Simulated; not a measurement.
# Native defects in BaH₂

Native defects in BaH₂ (Pnma): an H vacancy (V_H(2)); a Ba vacancy (V_Ba); a pair of a Ba vacancy and an H vacancy (V_Ba–V_H); an H interstitial (H_i), placed in a void with 4 neighbours. All were run with r²SCAN, at geometries from PBEsol. Each line is the lowest formation energy of one defect, its slope the charge, its dots the transition levels.

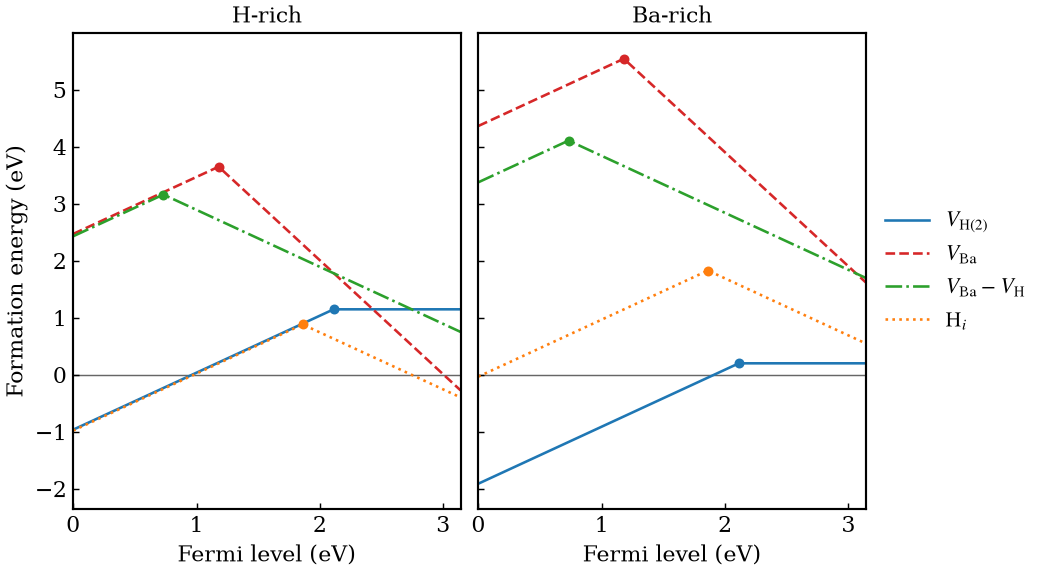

Under H-rich conditions the cheapest of these four at the valence edge is H_i (+1, −0.98 eV), and it stays so at the conduction edge (−1, −0.40 eV). The cheapest positive and the cheapest negative defect cost the same with the Fermi level 1.86 eV above the valence edge; with these defects alone it would settle close to there. Under Ba-rich conditions the cheapest of these four at the valence edge is V_H(2) (+1, −1.91 eV), and it stays so at the conduction edge (0, 0.20 eV). Antisites weren't run.

| defect | charge states | transition levels above the valence edge (eV) |
| --- | --- | --- |
| V_H(2) | +1 to 0 | +1/0 at 2.11 |
| V_Ba | +1 to −2 | +1/−2 at 1.18 |
| V_Ba–V_H | +1 to −2 | +1/−1 at 0.73 |
| H_i | +1 to −1 | +1/−1 at 1.86 |

Charged states carry finite-size corrections of up to 1.16 eV. Where a line runs below zero the crystal would take up the defect until the Fermi level has moved. The gap is 3.14 eV in r²SCAN, as a rule still less than the measured one. Each limit is set by that element alone; where another compound of these elements is stable, the true range is narrower.

Unless a measurement is named, the values are calculated.

Wall times in the study that this comes from, which may hold more runs than are used here, on shared hosts:

| run | level | formula | atoms | charge | k-mesh | cutoff | hardware | runs | wall time |
| --- | --- | --- | --- | --- | --- | --- | --- | --- | --- |
| SCF | r2SCAN | various | 24 to 95 | -2 to +1 | 1×1×1 to 2×1×2 | 500 eV | 4 threads of Arm Neoverse V2 | 9 | 6.2 to 56 s each |
| SCF | r2SCAN, spin-polarised | Ba32H63; Ba31H64; Ba31H63 | 94 to 95 | -2 to +1 | 1×1×1 | 500 eV | 4 threads of Arm Neoverse V2 | 10 | 2.3 to 3.6 min each |
| SCF and bands | r2SCAN | BaH2 | 12 | 0 | 4×7×4 | 500 eV | 4 threads of Arm Neoverse V2 | 3 | 77 s to 1.7 min each |
| place-levels (post-processing) | r2SCAN | Ba32H63; Ba31H64; Ba31H63 | 94 to 95 | 0 | – | – | 4 threads of Arm Neoverse V2 | 3 | 0.26 to 0.43 s each |
| SCF | r2SCAN | Ba32H65; BaH2 | 24 to 97 | -1 to +1 | 1×1×1 to 2×1×2 | 500 eV | 4 threads of Intel Xeon 6975P-C (Granite Rapids) | 3 | 3.9 to 32 s each |
| SCF and fields at the nuclei | r2SCAN, spin-polarised | Ba32H65 | 97 | 0 | 1×1×1 | 500 eV | 4 threads of Intel Xeon 6975P-C (Granite Rapids) | 1 | 81 s |
| SCF and bands | r2SCAN | BaH2 | 12 | 0 | 4×7×4 | 500 eV | 4 threads of Intel Xeon 6975P-C (Granite Rapids) | 1 | 42 s |
| place-levels (post-processing) | r2SCAN | Ba32H65 | 97 | 0 | – | – | 4 threads of Intel Xeon 6975P-C (Granite Rapids) | 1 | 0.24 s |

Each time is that of one step. Some steps read the files of earlier runs, which need not all be listed here.
